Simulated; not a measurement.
Consider SrAlSi.

The calculation's input:

```
crystal:
  lattice:
    - [4.2689158598, 0.0, 0.0]
    - [-2.1344579299, 3.6969895812, 0.0]
    - [0.0, 0.0, 4.740552069]
  atoms:
    - { symbol: Sr, position: [0.0, 0.0, 0.0] }
    - { symbol: Al, position: [0.6666666667, 0.3333333333, 0.5] }
    - { symbol: Si, position: [0.3333333333, 0.6666666667, 0.5] }
basis:
  ecutwfc: 420
kpoints:
  mp_grid: { grid: [12, 12, 8] }
hamiltonian:
  xc: pbe
scf:
  occupations: { method: gaussian, width: 0.15 }
output:
  forces: true
  stress: true
  eigenvalues: true
  write_density: true
  write_potential: true
  elf: true
  volumetric_format: npy
```

Launched as:

```sh
dft run input.yaml --threads 1 --pin off --max-ram 2048MiB --backend cpu --events-out ev --progress --plain --runs-dir out
```

Below, planes, directions and counts refer to the conventional cell (a = 4.27 Å, b = 4.27 Å, c = 4.74 Å, α = 90.00°, β = 90.00°, γ = 120.00°).

Space group P-6m2; a structure from a database of computed crystals, not necessarily the ambient phase; computed without spin polarisation.

All numbers below come from an electronic-structure code, DFT PBE, scalar-relativistic, plane waves, PAW.

Q: What will maps of the valence pseudo-density and electron localisation function show?

A: Al–Si (2.46 Å): ρ is about 0.4 e/Å³ halfway; the ELF peaks at about 0.90 between the atoms.
Sr–Al (3.42 Å): ρ at the midpoint is about 0.09 e/Å³; the ELF peaks at about 0.55 in the valence shell of Al, 1.1 Å from its nucleus, and drops to about 0.05 between the two atoms; no localised pair shows between them.
Sr–Si (3.42 Å): the density is about 0.1 e/Å³ at the midpoint; the ELF peaks at about 0.75 in the valence shell of Si, 1.0 Å from its nucleus, and drops to about 0.05 between the two atoms.

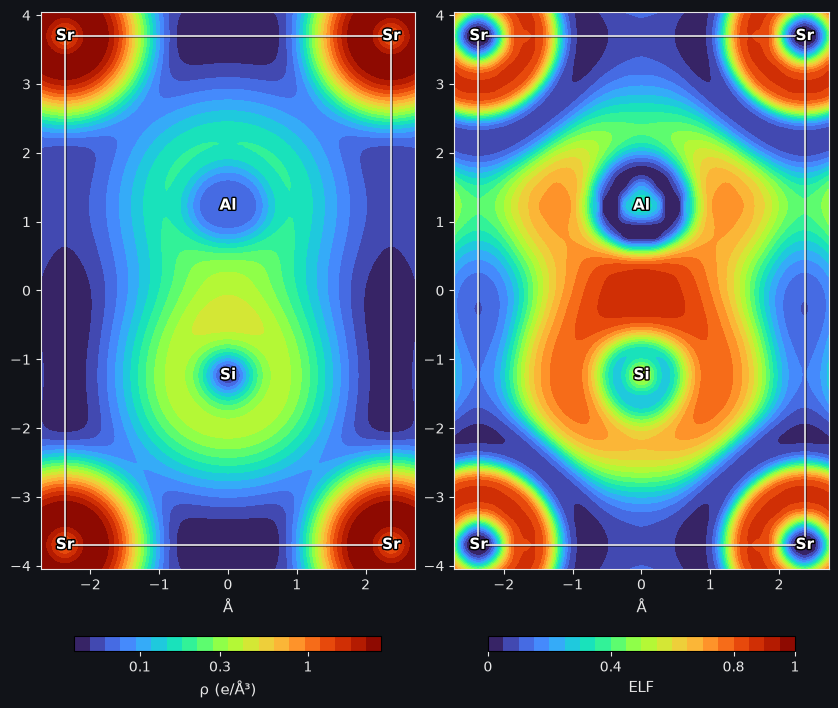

Computed valence pseudo-density and electron localisation function on the (110) plane of the conventional cell, in this order. 

Core electrons are frozen (PAW), and the valence fields are smoothed inside the atomic spheres.

The PBE single point behind this (3 atoms in its input) took 13 s on one thread of Arm Neoverse V1. The host was shared, and the program was a development build.
